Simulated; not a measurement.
# Au_Al (0) in a 72-atom cell of AlN (P6_3mc), part 2 of 2

Wanted: the geometry of Au_Al at charge 0 in AlN (P6_3mc), and the states that it brings. We take a cell of 72 host atoms with 1 Al taken out and 1 Au put in.

Plane-wave PAW DFT, r2SCAN; relaxation and single points of a defect supercell.

So far: The starting structure; Relaxation, r2SCAN.

### 3. Single point on the relaxed structure

Level of this step: plane-wave PAW DFT, r2SCAN; single point of a neutral defect supercell on the structure relaxed with r2SCAN; PAW set soft_1.

Defect states can disperse in a cell of this size, so the energy is taken again at a 2×2×2 shifted mesh, on the relaxed structure. This run also reports how far each state near the gap is spread, and the spin density at the nuclei.

The sampling is now a 2×2×2 shifted mesh.

The input, q0_M2.point/input.yaml:

```yaml
crystal:
  checkpoint: "../q0_M2.relax.run"
  host: checkpoint
basis:
  ecutwfc: 500
  xc_grid: 2
hamiltonian:
  xc: r2scan
  pseudopotentials: { kind: paw, paw: { folder: soft_1 } }
kpoints:
  mp_grid: { grid: [2, 2, 2], shift: [0.5, 0.5, 0.5] }
magnetization:
  spin_polarized: true
  initial_magnetization: 2
  spin_locking: { lock_magnetization: hard }
scf:
  occupations: { method: fermi_dirac, width: 0.01 }
  max_iter: 60
output:
  forces: true
  eigenvalues: true
  charged_corrections:
    epsilon: [4.49, 4.49, 4.72]
    static_epsilon: [8.15, 8.15, 9.65]
    defect_position: [0.444444, 0.555556, 0.499602]
  eigenstates: { localisation: true }
  populations: true
  efg: {}
  band_densities: [{ bands: [v1, v1] }, { bands: [c1, c1] }]
  write_density: true
  write_potential: true
  volumetric_format: npy
  elf: true
checkpoint:
  read: "../q0_M2.relax.run"
  write: "../q0_M2.point.run"
  compress: false
  write_wavefunctions: false
  write_every: 100000
```

The run is started by

```sh
dft run input.yaml --threads 4 --pin off --max-ram 15073MiB --backend cpu --events-out ev --progress --plain --runs-dir out
```

Numbers of over 12 decimals in the logs are rounded to 6 here.

Output:

```text
[...]
crystal.checkpoint: the structure is that of <dir>, a `relax` run, at its step 6: its result, under r2scan at a charge of 0 e; 72 atoms read, 0 with a starting moment; crystal.structure_sha256 for this input is
Au: output.efg is read without spin–orbit coupling, which moves field gradients at and beside such atoms by some per cent and up to a factor of two; PAW files take it under magnetization.noncollinear and magnetization.spin_orbit
[...]
Crystal: 72 atoms, lattice volume = 748.907 Å³
Basis set: ecut = 500 eV, 18913 PW (Γ), exchange–correlation on 144×144×150 points (8 copies of the dense FFT grid, shifted against one another)
Bands: 225, of which v1, the nominal top of the filled ones, is band 152 counted from 1 (151 counted from 0)
Symmetry: 1 space group operations
[...]
k-points: 4 of 8 (time reversal used)
[...]
Stability of the state it starts from, as read at its close in the collinear treatment: not read, because the mixer in use, unlike msr1, does not test its closes by its own steps (another_mixer); its run was given moments
Starting moments: Σ|m| = 2 μB on 72 of 72 sites; this step starts from the density that it was given
[...]
SCF iter  11: F=-46041.462409 eV  HF=-46041.462409 eV  |F-HF|=1.56e-9  |Δ(HF+E_count)|=   7.95e-9  Δρ=7.35e-7 (↑4.58e-7 ↓7.35e-7)  dr2=6.16e-9  dr2_τ=8.20e-11  dr2_m=5.58e-10  M=2.000 μB ∫|m|=2.192 μB  ethr=4.50e-12  ⟨swp⟩=6.0  Hψ=7584  notcnv=0
SCF 1 converged in 11 iterations: F = -46041.462409 eV  dr2 = 6.16e-9
[...]
this state was not tested for a lower state beside it, because the mixer in use, unlike msr1, does not test its closes by its own steps (another_mixer; see scf.mixing.algorithm and scf.lower_state_search)
SCF converged after 11 iterations
Magnetization: 2.0000 μB (153.0000 up, 151.0000 down)
Absolute magnetization: 2.1950 μB (∫|ρ↑−ρ↓|, with the PAW one-centre terms)
[...]
Per-site moments (μB) at R_I (Å): [(4.253408203369296e-5, 0.775331), (0.0003615, 0.748542), (-3.084847476838977e-5, 0.775431), [... 69 left out ...]
Free energy (F): -46041.462409 eV
[...]
Internal energy: -46041.462406 eV  (E = F + TS)
E sigma→0 (E₀):  -46041.462407 eV
Entropy (-TS):   -0.000003 eV (-0.000 meV/atom)
Fermi energy:    8.566943 (↑ 10.330291, ↓ 8.566943) eV
[...]
--- Forces (eV/Å), atoms counted from 1 ---
  atom   1  Al     0.03375761    -0.01845075    -0.02031471
  atom   2  Al    -0.04402169    -0.02631653    -0.01201829
  [... 8 atoms left out ...]
  atom  11  N      0.02160174     0.12143435    -0.04848411
  [... 1 atom left out ...]
  atom  13  Al     0.02673633    -0.00818921    -0.03020525
  [... 19 atoms left out ...]
  atom  33  Al     0.02856806    -0.01971202    -0.02729227
  atom  34  Au     0.01743573    -0.00013330    -0.01533637
  atom  35  N      0.03607860    -0.02981547     0.02953046
  atom  36  N     -0.03915372     0.02940473     0.03806555
  atom  37  Al     0.02155992    -0.01791444    -0.03312503
  [... 2 atoms left out ...]
  atom  40  N     -0.03270861     0.01789132     0.04626609
  [... 2 atoms left out ...]
  atom  43  N     -0.11832815    -0.07440385    -0.04415954
  [... 1 atom left out ...]
  atom  45  Al     0.01930880    -0.01454151    -0.03254499
  [... 27 atoms left out ...]
  max |Σ_I F_I| component: 6.53e-3 eV/Å
--- PAW observables at the nuclei: V_zz in 10²¹ V/m², potentials from the cell's mean, atoms counted from 1 ---
  [... 20 lines on atoms farther from the defect left out ...]
  atom  11  N  V_zz =    +4.475584   η = 0.2315   by run symmetry: allowed
            electrostatic potential = -517.012171 V   contact ρ = 1412.030864 e/Å³   contact ρ_s (e/Å³): all electrons +0.188356, valence +0.385887
  [... 2 lines on atoms farther from the defect left out ...]
  atom  13  Al V_zz =    +0.950896   η = 0.4010   by run symmetry: allowed
[...]
atom  33  Al V_zz =    +0.884942   η = 0.0329   by run symmetry: allowed
[...]
atom  34  Au V_zz =   -42.567299   η = 0.7518   by run symmetry: allowed
[...]
atom  35  N  V_zz =    +7.698257   η = 0.1231   by run symmetry: allowed
[...]
atom  36  N  V_zz =    +0.394500   η = 0.3854   by run symmetry: allowed
[...]
atom  37  Al V_zz =    +0.907542   η = 0.4480   by run symmetry: allowed
[...]
atom  40  N  V_zz =    +7.101847   η = 0.0697   by run symmetry: allowed
[...]
atom  43  N  V_zz =    +4.272738   η = 0.2279   by run symmetry: allowed
[...]
atom  45  Al V_zz =    +0.950704   η = 0.4097   by run symmetry: allowed
[...]
--- Band table (eV; the first three rows and the last of 8) ---
[...]
[... further k-points left out ...]
--- Löwdin populations: 72 sites ---
  site symbol       q [e]    m [muB]
     0     Al      1.8609     0.0000
     1     Al      1.8806    -0.0055
  [... 8 atoms left out ...]
    10      N      6.0374     0.1947
  [... 1 atom left out ...]
    12     Al      1.8781    -0.0071
  [... 19 atoms left out ...]
    32     Al      1.8777    -0.0065
    33     Au     17.8708     0.5060
    34      N      5.9332     0.4649
    35      N      6.0578     0.0429
    36     Al      1.8716    -0.0062
  [... 2 atoms left out ...]
    39      N      5.9459     0.4118
  [... 2 atoms left out ...]
    42      N      6.0420     0.1822
  [... 1 atom left out ...]
    44     Al      1.8784    -0.0071
  [... 27 atoms left out ...]
  spilling = 0.008304 (of n_electrons = 304.000000)
--- Band densities, each state counted as filled ---
  window                                       electrons  max residual (eV)  cut levels
  bands: [v1, v1]                    1.000000 + 1.000000             2.2e-4           0
  bands: [c1, c1]                    1.000000 + 1.000000             1.6e-4           0
```

Wall time 3.4 min (4 threads of Arm Neoverse V2, shared host); peak memory 4.7 GiB; 12 min of CPU time.

Reading the cycles: dr2 is the Hartree energy of the density residual (eV), the measure of convergence; HF is the Harris–Foulkes estimate of the energy, which meets the free energy F at convergence.

Under r2SCAN at a 2×2×2 shifted mesh the largest force component on this structure is 0.12 eV/Å, so it isn't at rest in these settings.

States next to the filling edge at the first k-point, on the run's own zero (eigenstates.tsv). The participation number counts the atoms that a state is spread over, of 72; bands count from 0.

| spin | band | energy (eV) | occupation | participation | largest share on | share |
| --- | --- | --- | --- | --- | --- | --- |
| down | 145 | 6.779 | 1.00 | 42.8 | N7 | 0.04 |
| down | 146 | 6.819 | 1.00 | 38.3 | N43 | 0.06 |
| down | 147 | 6.869 | 1.00 | 38.0 | N35 | 0.06 |
| down | 148 | 6.971 | 1.00 | 28.1 | Au34 | 0.10 |
| down | 149 | 7.032 | 1.00 | 30.4 | N11 | 0.08 |
| down | 150 | 8.030 | 1.00 | 5.4 | Au34 | 0.32 |
| down | 151 | 8.736 | 0.00 | 5.4 | Au34 | 0.30 |
| down | 152 | 8.876 | 0.00 | 5.4 | Au34 | 0.32 |
| down | 153 | 13.101 | 0.00 | 31.5 | Au34 | 0.11 |
| down | 154 | 13.220 | 0.00 | 66.2 | Al61 | 0.02 |
| down | 155 | 13.273 | 0.00 | 63.0 | Al38 | 0.03 |
| up | 147 | 6.796 | 1.00 | 38.8 | N43 | 0.06 |
| up | 148 | 6.891 | 1.00 | 39.7 | N43 | 0.06 |
| up | 149 | 6.968 | 1.00 | 39.0 | N11 | 0.06 |
| up | 150 | 7.612 | 1.00 | 6.5 | Au34 | 0.28 |
| up | 151 | 7.835 | 1.00 | 5.8 | Au34 | 0.31 |
| up | 152 | 7.935 | 1.00 | 7.0 | Au34 | 0.28 |
| up | 153 | 12.744 | 0.00 | 14.1 | Au34 | 0.20 |
| up | 154 | 13.206 | 0.00 | 66.4 | Al61 | 0.03 |
| up | 155 | 13.257 | 0.00 | 63.6 | Al38 | 0.03 |
| up | 156 | 13.461 | 0.00 | 62.7 | Al18 | 0.03 |
| up | 157 | 13.535 | 0.00 | 65.5 | Al5 | 0.02 |

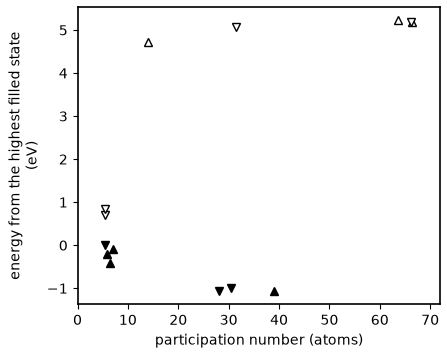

States next to the filling edge at the first k-point: energy against spread. Filled marks are occupied, open marks empty; triangles up and down are the spins.

Under r2SCAN at the first k-point of a 2×2×2 shifted mesh, the highest filled state is spin down, spread over 5 of 72 atoms, and the lowest empty one, 0.71 eV above it, is spin down, spread over 5 of 72 atoms.

Löwdin populations of the atoms near the centre, and their excess over far atoms of the same element, which can also hold differences between inequivalent host sites (the log counts sites from 0):

| atom | distance from the centre (Å) | electrons | excess |
| --- | --- | --- | --- |
| Au34 | 0.13 | 17.871 | - |
| N35 | 2.08 | 5.933 | -0.137 |
| N40 | 2.13 | 5.946 | -0.124 |
| N11 | 2.18 | 6.037 | -0.033 |
| N43 | 2.18 | 6.042 | -0.028 |
| N36 | 3.07 | 6.058 | -0.012 |
| Al37 | 3.11 | 1.872 | 0.010 |
| Al13 | 3.11 | 1.878 | 0.016 |

The largest moments in the atoms' spheres: Au34 0.47, N35 0.30, N40 0.27, N11 0.13, N43 0.12, N36 0.04 μB.

Isotropic hyperfine couplings from the contact spin densities (Fermi contact term with core polarisation, no dipolar part), the largest:

| atom | isotope | distance from the centre (Å) | contact spin density (e/Å³) | A (MHz) |
| --- | --- | --- | --- | --- |
| Au34 | 197Au | 0.13 | -12.7 | -73.2 |
| N35 | 14N | 2.08 | 0.638 | 15.3 |
| N40 | 14N | 2.13 | 0.604 | 14.5 |
| Al26 | 27Al | 3.12 | -0.0856 | -7.4 |
| Al58 | 27Al | 3.12 | -0.0842 | -7.3 |
| Al45 | 27Al | 3.12 | -0.0797 | -6.9 |
| Al13 | 27Al | 3.11 | -0.0782 | -6.8 |
| Al33 | 27Al | 3.12 | -0.0629 | -5.4 |
| Al38 | 27Al | 4.97 | 0.0574 | 5.0 |
| Al37 | 27Al | 3.11 | -0.0568 | -4.9 |

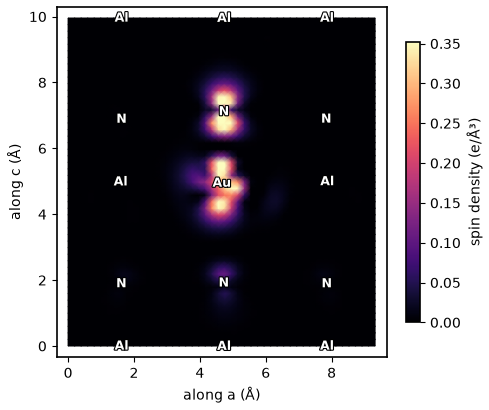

Spin density in the ac plane at fractional y = 0.556, through the centre, with atoms of Al and N and Au within 0.45 Å of it.

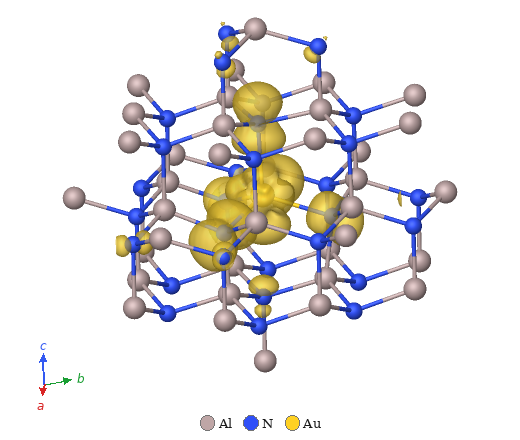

Surface of spin density = 0.028 e/Å³, which holds about 70 % of the integral of its size. Atoms within 5.5 Å of the centre are drawn.

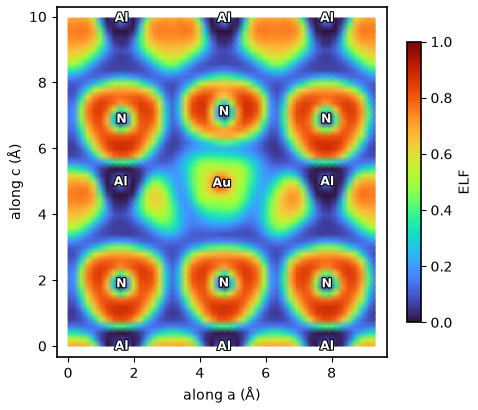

ELF in the ac plane at fractional y = 0.556, through the centre, with atoms of Al and N and Au within 0.45 Å of it. It is the smooth field of the valence electrons, not physical close to the nuclei.

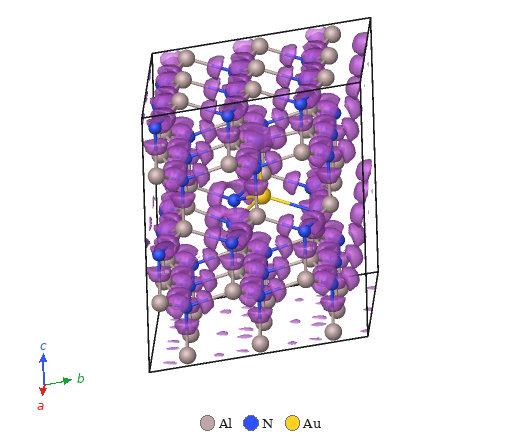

Surface of ELF = 0.83.

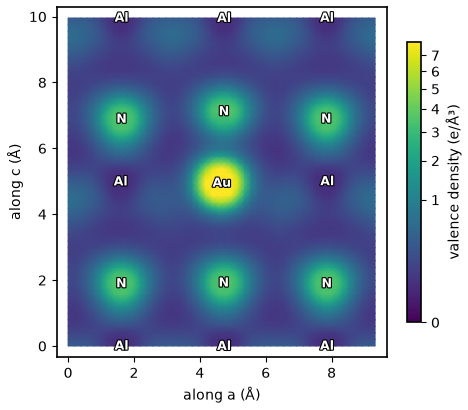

Valence density in the ac plane at fractional y = 0.556, through the centre, with atoms of Al and N and Au within 0.45 Å of it. It is the smooth field of the valence electrons, not physical close to the nuclei. The colour scale is stretched toward low values.

From the caveats of place-levels on the r2SCAN run of this state at a 2×2×2 shifted mesh, each cut to its opening words:

- charge 0 (2 μB): its displacements don't fall off away from the defect: farther atoms stand 0.011 Å off the host's places
- charge 0 (2 μB): flagged: stability check not made

### 4. What came out

* charge: 0
* total moment: 2.00 μB, locked in the input
* energy gained in the first finished relaxation of this state as set up: 4.72 eV, from the randomly displaced start
* largest displacement from the ideal sites: 0.30 Å
* neighbours of Au34: N 2.12, N 2.12, N 2.17, N 2.18, Al 3.03, N 3.03, Al 3.03, Al 3.05, Al 3.05 Å
* move of Au34 off its site: 0.13 Å
* highest filled state at the first k-point: spin down, spread over 5 of 72 atoms
* lowest empty state at the first k-point: 0.71 eV above it, spin down, spread over 5 of 72 atoms
* largest moment in an atom's sphere: 0.47 μB on Au34
* largest contact hyperfine coupling: -73 MHz (197Au, Au34)

In words: At charge 0 the cell relaxes by 4.72 eV from its start (a figure that depends in part on that start) in its first finished relaxation; after the last one (r2SCAN) atoms stand up to 0.30 Å from the ideal sites; at the first k-point the highest filled state is spread over 5 of 72 atoms and the lowest empty one lies 0.71 eV above it. place-levels (r2SCAN) holds charge 0 at 2 μB (lowest) and 0 μB (0.36 eV over the lowest), and puts (+1/0) at 0.81 eV and (0/−1) at 1.67 eV above the valence top, with a gap of 4.88 eV. The energy fell by 4.721 eV from the randomly displaced start; against the sites as typed, N43 ends farthest off, by 0.30 Å, once the mean shift is taken out. Limits: r2SCAN makes the gap too small and tends to spread out bound carriers; spin–orbit coupling, which can matter with heavy atoms, is left out; force components of up to 0.12 eV/Å remain in a run at the final settings.

[Logs are printed without paths, hosts, clocks, repeated set-up lines and the standing remarks that a program may print on its own settings, such as how far it seeks lower states.]

[Hosts, paths, dates, database ids (printed as entryN), source tags and the programs' standing remarks are cut or masked in the printed files.]

[A defect's name tells the site on which it was built; relaxed atoms can leave that site.]

[For some hosts the program warned that the k-mesh of the response run may be too coarse for force constants and the static dielectric constant; such warnings are not shown here.]
